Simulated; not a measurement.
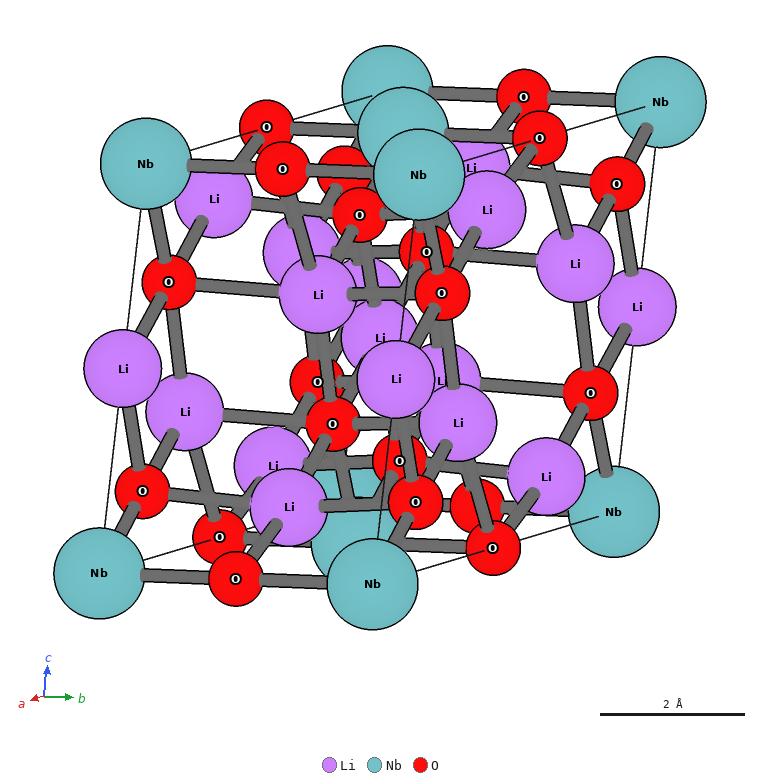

The input geometry (ball-and-stick view of the cell 2 times as large as that of the calculation, set on its symmetry axes, seen slightly off an axis). Near neighbours in the crystal (not all of them lie inside the picture): Li has 5 O at 1.96 to 2.40 Å; Li has 4 O at 1.98 to 2.16 Å; Nb has 6 O at 2.01 to 2.03 Å; O has 5 Li at 1.96 to 2.16 Å and 1 Nb at 2.01 Å; O has 4 Li at 2.30 to 2.40 Å and 2 Nb at 2.03 Å.

Single-point calculation of Li$_{5}$NbO$_{5}$

Li$_{5}$NbO$_{5}$ (11 atoms in the cell), computed with DFT r2SCAN, scalar-relativistic, plane waves, PAW, no spin polarisation.

The structure derives from a Materials Project entry. Figures and captions count atoms from 1; the log counts them from 0 in places.

## Input file
```yaml
crystal:
  lattice:
    - [4.931765, -2.032607, 0.0]
    - [4.931765, 2.032607, 0.0]
    - [-1.905607, 0.0, 5.567991]
  atoms:
    - { symbol: Li, position: [0.712955, 0.712955, 0.343671] }
    - { symbol: Li, position: [0.692283, 0.692283, 0.859753] }
    - { symbol: Li, position: [0.0, 0.0, 0.5] }
    - { symbol: Li, position: [0.307717, 0.307717, 0.140247] }
    - { symbol: Li, position: [0.287045, 0.287045, 0.656329] }
    - { symbol: Nb, position: [0.0, 0.0, 0.0] }
    - { symbol: O, position: [0.854961, 0.854961, 0.174689] }
    - { symbol: O, position: [0.842078, 0.842078, 0.682507] }
    - { symbol: O, position: [0.5, 0.5, 0.0] }
    - { symbol: O, position: [0.157922, 0.157922, 0.317493] }
    - { symbol: O, position: [0.145039, 0.145039, 0.825311] }
basis:
  ecutwfc: 500
kpoints:
  mp_grid: { grid: [6, 6, 4] }
hamiltonian:
  xc: r2scan
scf:
  occupations: { method: gaussian, width: 0.1 }
output:
  forces: true
  stress: true
  eigenvalues: true
```

Hardware: 2 threads of Arm Neoverse V1, 24 GiB of memory available, shared host.

Command:
```bash
dft run input.yaml --threads 2 --pin off --max-ram 5120MiB --backend cpu --events-out ev --progress --plain --runs-dir out
```

## The program's output
```
Engine: dft, aarch64-unknown-linux-gnu
Pseudopotentials: kind: paw
Pseudopotential: Li, paw, valence charge 3, recommended cutoff 500 eV (meta_gga), Li.paw
Pseudopotential: Nb, paw, valence charge 13, recommended cutoff 500 eV (meta_gga), Nb.paw
Pseudopotential: O, paw, valence charge 6, recommended cutoff 500 eV (meta_gga), O.paw
Functional definition: r2SCAN
  parameter k0 = 0.174
  parameter k1 = 0.065
  parameter a1 = 4.9479
  exchange = r2scan_x(k0 = k0, k1 = k1, a1 = a1)
  correlation = r2scan_c
Crystal: 11 atoms, lattice volume = 111.631 Å³
Basis set: ecut = 500 eV, 2849 PW (Γ), exchange–correlation on 160×160×180 points (64 copies of the dense FFT grid, shifted against one another)
Bands: 40, of which v1, the nominal top of the filled ones, is band 29 counted from 1 (28 counted from 0)
Symmetry: 4 space group operations
Space group: C2/m (ITA 12), of the structure as read, at distance tolerance 4.8e-5 Å
k-points: 47 of 144
Non-local potential: Li, projectors of the file, l = 0: 3, l = 1: 2, l = 2: 1
Non-local potential: Nb, projectors of the file, l = 0: 3, l = 1: 2, l = 2: 2, l = 3: 1
Non-local potential: O, projectors of the file, l = 0: 2, l = 1: 2, l = 2: 1
PAW form: soft (Blöchl's): semilocal exchange-correlation on the pseudo side does not see the compensation charge
PAW frozen core: Nb, regenerated for the run's functional (the file was generated under x = pbe(κ = 0.804, μ = 0.2195149727645171), c = pbe(β = 0.06672455060314922))
PAW frozen core: O, regenerated for the run's functional (the file was generated under x = pbe(κ = 0.804, μ = 0.2195149727645171), c = pbe(β = 0.06672455060314922))
PAW one-centre angular grid: Li, 302 points (default); XC on 327 of its mesh's 2665 points in the sphere
PAW one-centre angular grid: Nb, 590 points (default); XC on 160 Gauss nodes
PAW one-centre angular grid: O, 302 points (default); XC on 160 Gauss nodes
Initial density: superposition of atomic densities (neutral atoms: chi_scale 0, normalization atom), corrected by the library's trained network
Initial wavefunctions: pseudopotential atomic-orbital guess
Functional: x = r2scan, c = r2scan; τ floored in thin density (d = 2e-4 eV/Å³)
SCF iter   1: F=—  HF=-8445.896890 eV  |F-HF|=—  |Δ(HF+E_count)|=         —  Δρ=1.32e-2  dr2=2.92e-1  dr2_τ=3.89e-1  ethr=1.77e-3  ⟨swp⟩=5.8  Hψ=7596  notcnv=0  defer=43
preconditioner: auto → Resta (q_TF=auto, 2.446 Å⁻¹)  ε∞=3.6  [insulator: Δε(μ)=3.816 eV  Ē_g=13.906 eV  σ=0.100 eV  W_gap=1.00  n_scr=24 (ndim 8)  ℏωp=22.2 eV  f_vac=0.090  D(μ)=0.00/eV (n_scr^D=0)  ε∞_Penn≈3.6]
SCF iter   2: F=—  HF=-8446.085452 eV  |F-HF|=—  |Δ(HF+E_count)|=   1.89e-1  Δρ=6.47e-3  dr2=1.73e-2  dr2_τ=1.73e-2  ethr=5.04e-4  ⟨swp⟩=2.1  Hψ=3343  notcnv=0  defer=310
SCF iter   3: F=—  HF=-8446.085385 eV  |F-HF|=—  |Δ(HF+E_count)|=   6.66e-5  Δρ=2.80e-3  dr2=4.77e-3  dr2_τ=3.92e-4  ethr=2.97e-5  ⟨swp⟩=2.1  Hψ=2410  notcnv=0  defer=75
automatic band count: iteration 3 solves 35 bands in place of 40: the levels show a gap, and the empty bands left out lie too high to hold charge; the band table lists the bands solved (type scf.n_extra_bands for more)
SCF iter   4: F=—  HF=-8446.085254 eV  |F-HF|=—  |Δ(HF+E_count)|=   1.31e-4  Δρ=9.88e-4  dr2=5.29e-4  dr2_τ=9.17e-5  ethr=8.23e-6  ⟨swp⟩=2.5  Hψ=2420  notcnv=0  defer=75
SCF iter   5: F=—  HF=-8446.085248 eV  |F-HF|=—  |Δ(HF+E_count)|=   5.81e-6  Δρ=2.61e-4  dr2=6.21e-5  dr2_τ=9.38e-6  ethr=9.11e-7  ⟨swp⟩=2.0  Hψ=2403  notcnv=0  defer=75
SCF iter   6: F=—  HF=-8446.085239 eV  |F-HF|=—  |Δ(HF+E_count)|=   8.41e-6  Δρ=9.56e-5  dr2=1.05e-5  dr2_τ=8.04e-7  ethr=1.07e-7  ⟨swp⟩=2.1  Hψ=2485  notcnv=0  defer=75
SCF iter   7: F=—  HF=-8446.085247 eV  |F-HF|=—  |Δ(HF+E_count)|=   7.45e-6  Δρ=2.02e-5  dr2=8.90e-7  dr2_τ=3.53e-8  ethr=1.80e-8  ⟨swp⟩=2.2  Hψ=2223  notcnv=0  defer=75
SCF iter   8: F=—  HF=-8446.085247 eV  |F-HF|=—  |Δ(HF+E_count)|=   4.74e-7  Δρ=1.96e-5  dr2=3.64e-7  dr2_τ=4.41e-8  ethr=1.54e-9  ⟨swp⟩=2.0  Hψ=2483  notcnv=0  defer=75
SCF iter   9: F=-8446.085247 eV  HF=-8446.085247 eV  |F-HF|=2.52e-9  |Δ(HF+E_count)|=   6.42e-8  Δρ=3.28e-6  dr2=1.08e-8  dr2_τ=1.70e-9  ethr=1.72e-10  ⟨swp⟩=7.3  Hψ=6623  notcnv=0
SCF 1 converged in 9 iterations: F = -8446.085247 eV  dr2 = 1.08e-8
  greatest PAW one-centre occupation: 1.001 electrons in one spin orbital (limit 2), on the Nb atom at site 5 (counted from 0), in its partial waves of l = 0
SCF converged after 9 iterations
Free energy (F): -8446.085247 eV
Harris-Foulkes:  -8446.085247 eV  (|F-HF|=2.52e-9)
Internal energy: -8446.085247 eV  (E = F + TS)
E sigma→0 (E₀):  -8446.085247 eV
Fermi energy:    6.051364 eV
--- Per-component energies (eV) ---
  E_band       = -719.393649
  E_kinetic    = 1387.467383
  E_local      = -3887.253093  (includes V_loc(G=0)·N_el)
  E_nonlocal   = 183.036531
  E_hartree    = 1379.939228
  E_xc         = -594.204721
  E_vxc        = -848.276536  (∫ρ·V_xc dr)
  E_paw        = -3996.530444  (= ΣΔE_a)
  E_vpaw       = -368.974982  (= ΣTr[D̂ρ^β])
  E_aug_tail   = 0.004398  (compensation charges beyond the density's cutoff)
  E_vtau       = 54.726184  (kinetic-family band-sum trace: ∫τ·v_τ [+ j·A + Jᵃ·Aᵃ] dr)
  E_ewald      = -2918.192394
  E_core_change = -0.352135  (= ΣΔE_core)
  E_smearing   = -0.000000  (= −TS)
  E_closure    = 0.000000  (closes the sum)
  Σ components = -8446.085247   (vs F -8446.085247, Δ=0.00e0)
--- Forces (eV/Å), atoms counted from 1 ---
  atom   1  Li     0.06021471     0.00000000     0.01037139
  atom   2  Li     0.00936209     0.00000000     0.07738106
  atom   3  Li     0.00000000     0.00000000    -0.00000000
  atom   4  Li    -0.00936209    -0.00000000    -0.07738106
  atom   5  Li    -0.06021471    -0.00000000    -0.01037139
  atom   6  Nb     0.00000000     0.00000000     0.00000000
  atom   7  O      0.42723839    -0.00000000    -0.30236744
  atom   8  O      0.25365760     0.00000000     0.51998940
  atom   9  O     -0.00000000     0.00000000     0.00000000
  atom  10  O     -0.25365760    -0.00000000    -0.51998940
  atom  11  O     -0.42723839     0.00000000     0.30236744
  max |Σ_I F_I| component: 5.55e-17 eV/Å
--- Stress (GPa, compression-positive) ---
       -6.584542      -0.000000      -0.052774
       -0.000000      -5.931472      -0.000000
       -0.052771      -0.000000      -6.764360
  P = ⅓ Tr σ = -6.4268 GPa (-64.268 kbar)
--- Band table (eV; the first three rows and the last of 47) ---
  k-point 0: bands = ["-51.9540", "-40.2172", "-39.9570", "-39.9231", "-39.6051", "-39.5782", "-27.3250", "-27.3187", "-27.2896", "-13.5891", "-12.8910", "-12.4814", "-12.0984", "-11.8371", "0.5802", "1.0780", "1.3647", "1.3968", "1.4676", "2.2867", "2.3135", "2.3585", "2.6970", "3.2308", "3.2634", "3.8226", "4.0533", "4.1792", "4.2388", "7.7715", "8.0605", "8.8469", "9.3615", "10.7929", "12.9447"]
  k-point 1: bands = ["-51.9540", "-40.2173", "-39.9569", "-39.9232", "-39.6055", "-39.5778", "-27.3248", "-27.3187", "-27.2894", "-13.5867", "-12.8580", "-12.4799", "-12.1083", "-11.8795", "0.6485", "1.2722", "1.2868", "1.5467", "1.6065", "2.2466", "2.3209", "2.3808", "2.8453", "3.0896", "3.2587", "3.6789", "3.7453", "3.8396", "4.1370", "7.9209", "8.1009", "8.9360", "9.7207", "10.8375", "12.7522"]
  k-point 2: bands = ["-51.9540", "-40.2173", "-39.9567", "-39.9232", "-39.6059", "-39.5775", "-27.3247", "-27.3187", "-27.2891", "-13.5845", "-12.8311", "-12.4314", "-12.1902", "-11.8906", "0.6244", "1.3000", "1.6307", "1.6725", "1.9130", "2.1980", "2.2101", "2.6096", "2.7292", "2.8641", "3.2244", "3.2680", "3.4517", "3.7283", "4.0920", "7.9785", "8.2240", "8.9898", "10.2039", "10.8665", "12.3122"]
  k-point 46: bands = ["-51.9539", "-40.2172", "-39.9569", "-39.9233", "-39.6062", "-39.5775", "-27.3254", "-27.3189", "-27.2891", "-13.5584", "-12.7070", "-12.5947", "-12.2260", "-11.8308", "0.5521", "1.3629", "1.6072", "1.7063", "1.7654", "1.7825", "2.2616", "2.6080", "2.6298", "3.0887", "3.1632", "3.7010", "3.7107", "3.7912", "4.0519", "7.8051", "7.9511", "8.9631", "10.7215", "10.7482", "11.7757"]
```

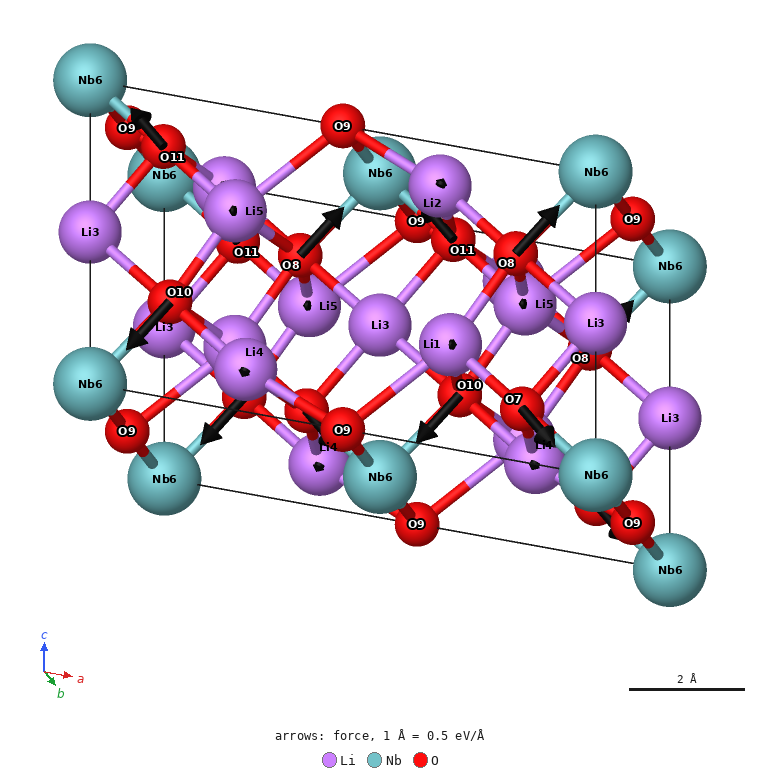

Forces on the atoms as black arrows (ball-and-stick view of the cell 2 times as large as that of the calculation, set on its symmetry axes, seen at an oblique angle; atoms are numbered from 1 in the order of the input). The largest act on O8, O10 (0.58 eV/Å); O7, O11 (0.52 eV/Å). The geometry is not a stationary point of this energy.

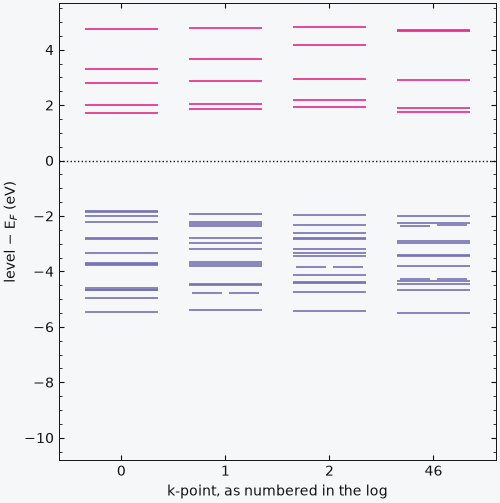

Kohn–Sham levels near the Fermi level (dotted) at the few k-points that the log prints; levels within 0.02 eV of each other stand side by side. Among these points the highest filled and lowest empty levels are 3.53 eV apart; the gap on the full mesh, 3.45 eV, has an edge at a point that isn't printed.

## Results in brief

```json
{"quantity": "outcome", "value": "converged"}
{"quantity": "space group (tolerance 0.01 Å)", "value": "C2/m (12)"}
{"quantity": "electrons treated", "value": "58"}
{"quantity": "free energy", "value": "−8446.0852 eV"}
{"quantity": "Fermi energy", "value": "6.051 eV"}
{"quantity": "gap on the k-point mesh", "value": "3.45 eV"}
{"quantity": "pressure", "value": "−6.43 GPa"}
{"quantity": "largest force (length of the vector)", "value": "0.579 eV/Å"}
{"quantity": "wall time", "value": "15 s (CPU time 30 s)"}
{"quantity": "peak memory", "value": "0.83 GiB"}
```

## Remarks

The cell is under a tension of 6.4 GPa at this level, so it is not at its equilibrium volume.
